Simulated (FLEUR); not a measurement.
# Mn3AgN: from one collinear state to anisotropy

Wanted: anisotropy for Mn3AgN, with the cost of each step.

Calculated with FLEUR MaX-R8.1; LDA (VWN); all-electron FLAPW, Dirac cores, scalar-relativistic bands.

### Step 1. The starting structure

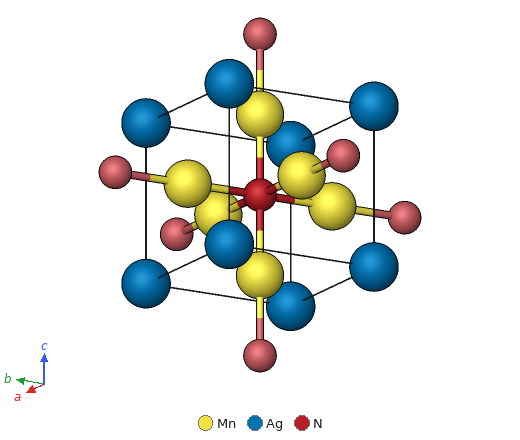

The starting structure, seen from a free direction (manganese yellow, silver blue, nitrogen red). Some periodic images of atoms are drawn too.

Coordinates:

```xyz
5
Lattice="4.0195 0.0000 0.0000 0.0000 4.0195 0.0000 0.0000 0.0000 4.0195" Properties=species:S:1:pos:R:3 pbc="T T T"
Mn    0.0000    2.0097    2.0097
Mn    2.0097    0.0000    2.0097
Mn    2.0097    2.0097    0.0000
Ag    0.0000    0.0000    0.0000
N     2.0097    2.0097    2.0097
```

### Step 2. The magnetic state

The force theorems are single passes in this state's potential, so it has to be converged first.

No symmetry is used, so that later steps may turn the spins freely; k and −k are joined. inpgen writes inp.xml from crystal.txt; cutoffs, mixing, functional, smearing and local orbitals are then set in the file. The k list scf (kpts.xml, not shown) is a Γ-centred 6×6×6 mesh; where the ranks do not divide the number of points, some are split in two of half the weight.

Contents of inp.xml:

```
<?xml version="1.0" encoding="UTF-8" standalone="no"?>
<fleurInput fleurInputVersion="0.39">
   <comment>
      Mn3AgN
   </comment>
   <calculationSetup>
      <cutoffs Kmax="4.4" Gmax="13.2" GmaxXC="13.2" numbands="0"/>
      <scfLoop itmax="90" minDistance="0.00002" maxIterBroyd="15" imix="Anderson" alpha="0.05" precondParam="0.0" spinf="2.0" sdNocoIR="T"/>
      <coreElectrons ctail="F" frcor="F" kcrel="0" coretail_lmax="0"/>
      <xcFunctional name="vwn" relativisticCorrections="F"/>
      <magnetism jspins="2" l_noco="F" l_ss="F">
         <qss>0.0 0.0 0.0</qss>
         <mtNocoParams l_mperp="F" l_mtNocoPot="F" l_relaxSQA="F" mag_mixing_scheme="0" mix_RelaxWeightOffD="1.0" l_constrained="F" mix_constr="1.0"/>
         <sourceFreeMag l_sourceFree="F" l_scaleMag="F" mag_scale="1.0"/>
      </magnetism>
      <soc l_soc="F" theta="0.0" phi="0.0" spav="F"/>
      <expertModes spex="0" secvar="F"/>
      <geometryOptimization l_f="F" forcealpha="1.0" forcemix="BFGS" epsdisp="0.00001" epsforce="0.00001"/>
      <ldaU l_linMix="F" mixParam="0.05" spinf="1.0"/>
   </calculationSetup>
   <cell>
      <bzIntegration valenceElectrons="67.0" mode="hist" fermiSmearingEnergy="0.00110248">
         <kPointListSelection listName="scf"/>
         <xi:include xmlns:xi="http://www.w3.org/2001/XInclude" href="kpts.xml"> </xi:include>
      </bzIntegration>
      <xi:include xmlns:xi="http://www.w3.org/2001/XInclude" href="sym.xml"> </xi:include>
      <bulkLattice scale="1.0">
         <bravaisMatrix>
            <row-1>    7.5957541578296990     0.0000000000000000     0.0000000000000000</row-1>
            <row-2>    0.0000000000000000     7.5957541578296990     0.0000000000000000</row-2>
            <row-3>    0.0000000000000000     0.0000000000000000     7.5957541578296990</row-3>
         </bravaisMatrix>
      </bulkLattice>
   </cell>
   <atomSpecies>
      <species name="Manganese 3.501" element="Mn" atomicNumber="25">
         <mtSphere radius="2.37" gridPoints="783" logIncrement="0.016"/>
         <atomicCutoffs lmax="8" lnonsphr="6"/>
         <electronConfig flipSpins="F">
            <coreConfig>(1s1/2) (2s1/2) (2p1/2) (2p3/2)</coreConfig>
            <valenceConfig>(3s1/2) (3p1/2) (3p3/2) (4s1/2) (3d3/2) (3d5/2)</valenceConfig>
            <stateOccupation state="(3d3/2)" spinUp="1.2505" spinDown="0.7495"/>
            <stateOccupation state="(3d5/2)" spinUp="3.0" spinDown="0.0"/>
         </electronConfig>
         <energyParameters s="4" p="4" d="3" f="4"/>
         <lo type="SCLO" l="0" n="3" eDeriv="0"/>
         <lo type="SCLO" l="1" n="3" eDeriv="0"/>
      </species>
      <species name="Silver (Ag)" element="Ag" atomicNumber="47">
         <mtSphere radius="2.8" gridPoints="925" logIncrement="0.014"/>
         <atomicCutoffs lmax="10" lnonsphr="8"/>
         <electronConfig flipSpins="F">
            <coreConfig>(1s1/2) (2s1/2) (2p1/2) (2p3/2) (3s1/2) (3p1/2) (3p3/2) (4s1/2) (3d3/2) (3d5/2)</coreConfig>
            <valenceConfig>(4p1/2) (4p3/2) (5s1/2) (4d3/2) (4d5/2)</valenceConfig>
            <stateOccupation state="(5s1/2)" spinUp="0.500000" spinDown="0.500000"/>
         </electronConfig>
         <energyParameters s="5" p="5" d="4" f="4"/>
         <lo type="SCLO" l="1" n="4" eDeriv="0"/>
      </species>
      <species name="Nitrogen (N)" element="N" atomicNumber="7">
         <mtSphere radius="1.34" gridPoints="443" logIncrement="0.023"/>
         <atomicCutoffs lmax="6" lnonsphr="4"/>
         <electronConfig flipSpins="F">
            <coreConfig>(1s1/2)</coreConfig>
            <valenceConfig>(2s1/2) (2p1/2) (2p3/2)</valenceConfig>
            <stateOccupation state="(2p1/2)" spinUp="0.500000" spinDown="0.500000"/>
            <stateOccupation state="(2p3/2)" spinUp="1.000000" spinDown="1.000000"/>
         </electronConfig>
         <energyParameters s="2" p="2" d="3" f="4"/>
      </species>
   </atomSpecies>
   <atomGroups>
      <atomGroup species="Manganese 3.501">
         <relPos label="                   1">.0000000000 1.000/2.000 1.000/2.000</relPos>
         <force calculate="T" relaxXYZ="TTT"/>
         <nocoParams  alpha="0.0" beta="0.0"/>
      </atomGroup>
      <atomGroup species="Manganese 3.501">
         <relPos label="                   2">1.000/2.000 .0000000000 1.000/2.000</relPos>
         <force calculate="T" relaxXYZ="TTT"/>
         <nocoParams  alpha="0.0" beta="0.0"/>
      </atomGroup>
      <atomGroup species="Manganese 3.501">
         <relPos label="                   3">1.000/2.000 1.000/2.000 .0000000000</relPos>
         <force calculate="T" relaxXYZ="TTT"/>
         <nocoParams  alpha="0.0" beta="0.0"/>
      </atomGroup>
      <atomGroup species="Silver (Ag)">
         <relPos label="                   4">.0000000000 .0000000000 .0000000000</relPos>
         <force calculate="T" relaxXYZ="TTT"/>
         <nocoParams  alpha="0.0" beta="0.0"/>
      </atomGroup>
      <atomGroup species="Nitrogen (N)">
         <relPos label="                   5">1.000/2.000 1.000/2.000 1.000/2.000</relPos>
         <force calculate="T" relaxXYZ="TTT"/>
         <nocoParams  alpha="0.0" beta="0.0"/>
      </atomGroup>
   </atomGroups>
   <output dos="F" band="F" slice="F">
      <bandDOS minEnergy="-.5*Htr" maxEnergy="0.5*Htr" sigma="0.015" storeEVData="T"/>
      <plotting iplot="0" polar="F">
         <plot TwoD="T" vec1="  1.0  0.0  0.0" vec2="  0.0  1.0  0.0" vec3="  0.0  0.0  1.0" zero="  0.0  0.0  0.0" file="plot"/>
      </plotting>
      <moessbauerParams electricFieldGradient="F" isomerShift="F" coreHyperfine="F" valenceHyperfine="F"/>
   </output>
</fleurInput>
```

Contents of crystal.txt:

```
Mn3AgN
&input film=F cartesian=F /
4.01950000000  0.00000000000  0.00000000000
0.00000000000  4.01950000000  0.00000000000
0.00000000000  0.00000000000  4.01950000000
1.8897261246
1.0 1.0 1.0

5
25 0.00000000000  0.50000000000  0.50000000000 : 3.501
25 0.50000000000  0.00000000000  0.50000000000 : 3.501
25 0.50000000000  0.50000000000  0.00000000000 : 3.501
47 0.00000000000  0.00000000000  0.00000000000
7 0.50000000000  0.50000000000  0.50000000000

&kpt div1=6 div2=6 div3=6 gamma=T /
```

On the command line:

```console
OMP_NUM_THREADS=1 inpgen -f crystal.txt -nosym -noco > inpgen.log  # inp.xml is then edited as shown
OMP_NUM_THREADS=1 mpirun -n 4 fleur_MPI > fleur.log
```

What it wrote:

```text
Welcome to FLEUR        (www.flapw.de)
      MaX-Release 8.1          (www.max-centre.eu)

 ========== k-point set info ==========
 Selected k-point list: scf
 k-point list type: mesh
 0 x 0 x 0
 Number of k points: 112

 ------------Calculation Setup---------------------------
 Number of MPI-tasks      :            4
 Number of PE/node        :            4
 Number of OMP-threads    :            1
 k-points in parallel     :            4
 pe's per k-point         :            1
 No of k-point loops      :           28
 Eigenvalue solver        :       lapack
 Number of basis functions:          678
 Approximate size of matrices (H+S) per k-point:         0.014 GB
 --------------------------------------------------------
 Complex matrix made real
 Complex matrix made real
 Iteration:     1   Distance:      30.00186234 me/bohr^3
 Iteration:     2   Distance:      19.43524790 me/bohr^3
 Iteration:     3   Distance:      11.98161006 me/bohr^3
 Iteration:     4   Distance:       8.07882427 me/bohr^3
 Iteration:     5   Distance:       5.85802355 me/bohr^3
 Iteration:     6   Distance:       5.28035842 me/bohr^3
 Iteration:     7   Distance:       1.67262176 me/bohr^3
 Iteration:     8   Distance:       1.05114734 me/bohr^3
 Iteration:     9   Distance:       0.61236138 me/bohr^3
 Iteration:    10   Distance:       0.51909540 me/bohr^3
 Iteration:    11   Distance:       0.14773066 me/bohr^3
 Iteration:    12   Distance:       0.14526213 me/bohr^3
 Iteration:    13   Distance:       0.06159285 me/bohr^3
 Iteration:    14   Distance:       0.05814317 me/bohr^3
 Iteration:    15   Distance:       0.02452742 me/bohr^3
 Iteration:    16   Distance:       0.02395629 me/bohr^3
 Iteration:    17   Distance:       0.02157825 me/bohr^3
 Iteration:    18   Distance:       0.00781619 me/bohr^3
 Iteration:    19   Distance:       0.00569805 me/bohr^3
 Iteration:    20   Distance:       0.00423476 me/bohr^3
 Iteration:    21   Distance:       0.00254416 me/bohr^3
 Iteration:    22   Distance:       0.00342824 me/bohr^3
 Iteration:    23   Distance:       0.00105449 me/bohr^3
 Iteration:    24   Distance:       0.00027822 me/bohr^3
 Iteration:    25   Distance:       0.00022375 me/bohr^3
 Iteration:    26   Distance:       0.00004931 me/bohr^3
 Iteration:    27   Distance:       0.00000793 me/bohr^3

 ********************************************************************
 Run finished successfully
 Stop message:
   all done
 ********************************************************************

--- out.xml (last complete iteration) ---
<iteration numberForCurrentRun="   27" overallNumber="   27">
         [... left out ...]
         <bandgap value="0.0000000010" units="eV"/>
         <sumValenceSingleParticleEnergies value="-41.3537498370" units="Htr"/>
         <FermiEnergy value="0.3750532765" units="Htr"/>
         <valenceDensity>
            <mtCharges spin="1">
               <mtCharge atomType="1" total="8.5159880" s="1.1621792" p="3.1803208" d="4.1407159" f="0.0243873"/>
               <mtCharge atomType="2" total="8.5159881" s="1.1621792" p="3.1803208" d="4.1407159" f="0.0243873"/>
               <mtCharge atomType="3" total="8.5159891" s="1.1621792" p="3.1803209" d="4.1407168" f="0.0243873"/>
               <mtCharge atomType="4" total="8.3391695" s="0.2906737" p="3.2765077" d="4.7346651" f="0.0262724"/>
               <mtCharge atomType="5" total="1.4842126" s="0.4980848" p="0.9771152" d="0.0080157" f="0.0008707"/>
            </mtCharges>
            <mtCharges spin="2">
               <mtCharge atomType="1" total="5.3299650" s="1.1482902" p="3.1731179" d="0.9788107" f="0.0216869"/>
               <mtCharge atomType="2" total="5.3299650" s="1.1482902" p="3.1731179" d="0.9788107" f="0.0216869"/>
               <mtCharge atomType="3" total="5.3299636" s="1.1482902" p="3.1731179" d="0.9788093" f="0.0216870"/>
               <mtCharge atomType="4" total="8.3175418" s="0.3556285" p="3.3680579" d="4.5793662" f="0.0110525"/>
               <mtCharge atomType="5" total="1.5509266" s="0.5085652" p="1.0369750" d="0.0051146" f="0.0002362"/>
            </mtCharges>
            <spinDependentCharge spin="1" total="38.3486600" interstitial="2.9773127" mtSpheres="35.3713473"/>
            <spinDependentCharge spin="2" total="28.6513400" interstitial="2.7929780" mtSpheres="25.8583620"/>
            <totalCharge value="67.0000000000"/>
         </valenceDensity>
         [... left out ...]
         <allElectronCharges>
            <spinDependentCharge spin="1" total="69.3486600" interstitial="2.9774056" mtSpheres="66.3712544"/>
            <spinDependentCharge spin="2" total="59.6513400" interstitial="2.7930718" mtSpheres="56.8582682"/>
            <totalCharge value="129.0000000017"/>
         </allElectronCharges>
         <magneticMomentsInMTSpheres units="muBohr">
            <globalMagMoment atomType="1" vec="0.00000   0.00000   3.18602"/>
            <localMagMoment atomType="1" vec="0.00000   0.00000   3.18602"/>
            <globalMagMoment atomType="2" vec="0.00000   0.00000   3.18602"/>
            <localMagMoment atomType="2" vec="0.00000   0.00000   3.18602"/>
            <globalMagMoment atomType="3" vec="0.00000   0.00000   3.18603"/>
            <localMagMoment atomType="3" vec="0.00000   0.00000   3.18603"/>
            <globalMagMoment atomType="4" vec="0.00000   0.00000   0.02163"/>
            <localMagMoment atomType="4" vec="0.00000   0.00000   0.02163"/>
            <globalMagMoment atomType="5" vec="0.00000   0.00000  -0.06671"/>
            <localMagMoment atomType="5" vec="0.00000   0.00000  -0.06671"/>
         </magneticMomentsInMTSpheres>
         <moessbauerParams unitsHFF="kG" unitsIS="e/bohr^3" unitsEFG="Htr/bohr^2">
         </moessbauerParams>
         <totalEnergy value="    -8836.4958809970" units="Htr">
            <sumOfEigenvalues value="    -5210.5034053585">
               <coreElectrons value="-5169.1496555215"/>
               <valenceElectrons value="-41.3537498370"/>
            </sumOfEigenvalues>
            <densityCoulombPotentialIntegral value="-13933.5329626954"/>
            <densityEffectivePotentialIntegral value="-14332.9597806228"/>
            <chargeDenXCDenIntegral value="-301.5609560807"/>
            <FockExchangeEnergyValence value="0.0000000000"/>
            <FockExchangeEnergyCore value="0.0000000000"/>
            <atomTypeDependentContributions atomType="1">
               <electronNucleiInteractionDifferentMTs value="1379.5107165750"/>
               <MadelungTerm value="-10.4480934515"/>
            </atomTypeDependentContributions>
            <atomTypeDependentContributions atomType="2">
               <electronNucleiInteractionDifferentMTs value="1379.5107165725"/>
               <MadelungTerm value="-10.4480934521"/>
            </atomTypeDependentContributions>
            <atomTypeDependentContributions atomType="3">
               <electronNucleiInteractionDifferentMTs value="1379.5107158285"/>
               <MadelungTerm value="-10.4480939251"/>
            </atomTypeDependentContributions>
            <atomTypeDependentContributions atomType="4">
               <electronNucleiInteractionDifferentMTs value="6441.8552238794"/>
               <MadelungTerm value="-13.0664510363"/>
            </atomTypeDependentContributions>
            <atomTypeDependentContributions atomType="5">
               <electronNucleiInteractionDifferentMTs value="60.4934638508"/>
               <MadelungTerm value="-5.3332502615"/>
            </atomTypeDependentContributions>
            <tkbTimesEntropy value="0.0004087112"/>
            <freeEnergy value="-8836.4962897082"/>
            <extrapolationTo0K value="-8836.4960853526"/>
         </totalEnergy>
         <densityConvergence units="me/bohr^3">
            <chargeDensity spin="1" distance="0.0000051328"/>
            <chargeDensity spin="2" distance="0.0000044311"/>
            <overallChargeDensity distance="0.0000053967"/>
            <spinDensity distance="0.0000079270"/>
         </densityConvergence>
      </iteration>
```

The job ended after 11 min (4 MPI ranks of Arm Neoverse V1, shared host; peak memory 1.1 GiB; 44 min of CPU time).

Spin moment in the muffin-tin sphere by atom:

| atom | spin moment in the muffin-tin sphere (μB) |
| --- | --- |
| Mn1 | 3.19 |
| Mn2 | 3.19 |
| Mn3 | 3.19 |
| Ag4 | 0.02 |
| N5 | -0.07 |

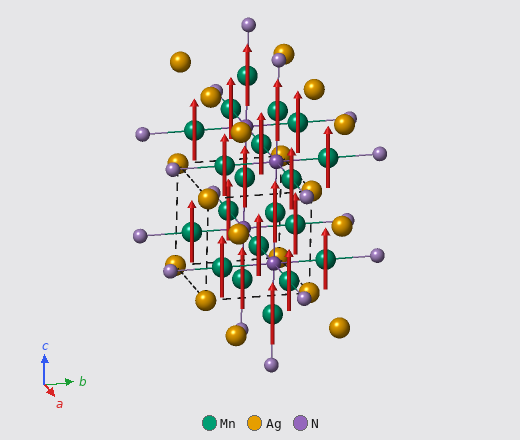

Spin moment in the muffin-tin sphere as arrows, the longest 3.19 μB. Up and down stand for the sign. Arrows give size and sign along the axis of quantisation, drawn up and down the page. 2×1×2 cells are drawn. Some periodic images of atoms are drawn too.

Numbers from this step:

```yaml
free_energy: -240453.3136 eV
program_s_band_gap_on_this_mesh_in_a_metal_only_a_level_spacing: 1.00e-9 eV
magnetization: 9.697 μB
final_state: ferromagnetic, with opposed induced moments
```

After 27 cycles the largest moment stands at 3.19 μB.

### Step 3. Energy against the direction of the moments, rung 1

Anisotropy is a small difference, so it is taken from sums over occupied states at a frozen potential, where most errors cancel.

One pass with spin–orbit coupling for each direction, from the saved density. Inversion lets half of the mesh serve, which the program's warning doesn't know. The k list mae (kpts.xml, not shown) is a Γ-centred 11×11×11 mesh.

Changes to inp.xml since step 2:

```diff
@@ -6,4 +6,4 @@
    <calculationSetup>
-      <cutoffs Kmax="4.4" Gmax="13.2" GmaxXC="13.2" numbands="0"/>
-      <scfLoop itmax="90" minDistance="0.00002" maxIterBroyd="15" imix="Anderson" alpha="0.05" precondParam="0.0" spinf="2.0" sdNocoIR="T"/>
+      <cutoffs Kmax="4.4" Gmax="13.2" GmaxXC="13.2" numbands="107"/>
+      <scfLoop itmax="1" minDistance="0.00002" maxIterBroyd="15" imix="Anderson" alpha="0.05" precondParam="0.0" spinf="2.0" sdNocoIR="T"/>
       <coreElectrons ctail="F" frcor="F" kcrel="0" coretail_lmax="0"/>
@@ -15,3 +15,3 @@
       </magnetism>
-      <soc l_soc="F" theta="0.0" phi="0.0" spav="F"/>
+      <soc l_soc="T" theta="0.0" phi="0.0" spav="F"/>
       <expertModes spex="0" secvar="F"/>
@@ -22,3 +22,3 @@
       <bzIntegration valenceElectrons="67.0" mode="hist" fermiSmearingEnergy="0.00110248">
-         <kPointListSelection listName="scf"/>
+         <kPointListSelection listName="mae"/>
          <xi:include xmlns:xi="http://www.w3.org/2001/XInclude" href="kpts.xml"> </xi:include>
@@ -105,2 +105,5 @@
    </output>
+   <forceTheorem>
+      <MAE theta="0.0 0.9553166 1.5707963" phi="0.0 0.7853982 0.7853982"/>
+   </forceTheorem>
 </fleurInput>
```

On the command line:

```console
OMP_NUM_THREADS=1 mpirun -n 4 fleur_MPI -warn_only > fleur.log
```

What it wrote:

```text
[banner, memory and clock lines left out]
Welcome to FLEUR        (www.flapw.de)
      MaX-Release 8.1          (www.max-centre.eu)
************FLEUR-Warning*****************
Error message: k-point set is not compatible to missing time-reversal symmetry in calculation.
Error occurred in subroutine: gen_bz
Error from PE:0/4
Other PEs with error messages:
     1-k-point set is not compatible to missing time-reversal symmetry in calculation.
     2-k-point set is not compatible to missing time-reversal symmetry in calculation.
     3-k-point set is not compatible to missing time-reversal symmetry in calculation.
*****************************************

 ========== k-point set info ==========
 Selected k-point list: mae
 k-point list type: mesh
 0 x 0 x 0
 Number of k points: 668

************FLEUR-Warning*****************
Error message: k-point set is not compatible to missing time-reversal symmetry in calculation.
Error occurred in subroutine: gen_bz
Error from PE:1/4
Other PEs with error messages:
     2-k-point set is not compatible to missing time-reversal symmetry in calculation.
     3-k-point set is not compatible to missing time-reversal symmetry in calculation.
*****************************************
 [... set-up left out ...]
 ********************************************************************
 Run finished successfully
 Stop message:
   Forcetheorem MAE
 ********************************************************************

--- out.xml (force theorem) ---
<Forcetheorem_MAE Angles="3" units="Htr">
            <Angle theta="0.0000000" phi="0.0000000" ev-sum="-41.359098535"/>
            <Angle theta="0.9553166" phi="0.7853982" ev-sum="-41.359098541"/>
            <Angle theta="1.5707963" phi="0.7853982" ev-sum="-41.359098540"/>
         </Forcetheorem_MAE>
```

It took 8.7 min on 4 MPI ranks; peak memory 3.5 GiB; 35 min of CPU time.

Anisotropy energies, by row:

| axis | x | y | z | band energy less the first axis' (meV a cell) |
| --- | --- | --- | --- | --- |
| [001] | 0 | 0 | 1 | 0 |
| [111] | 0.5774 | 0.5774 | 0.5774 | -1.63e-4 |
| [110] | 0.7071 | 0.7071 | 0 | -1.36e-4 |

Indices are those of the standard conventional cell; x, y, z give the same directions in the axes of the input.

(Continued in part 2 of 2.)

[Logs and program files are shortened in this print: banners, set-up blocks, solver, clock and traceback lines can be left out without a mark of their own.]

[Logs are printed without paths, hosts, clocks, repeated set-up lines and the standing remarks that a program may print on its own settings, such as how far it seeks lower states.]

[Hosts, paths, dates, database ids (printed as entryN), source tags and the programs' standing remarks are cut or masked in the printed files.]

[Where a cell is said to come from a database of computed structures, the database is the Materials Project.]
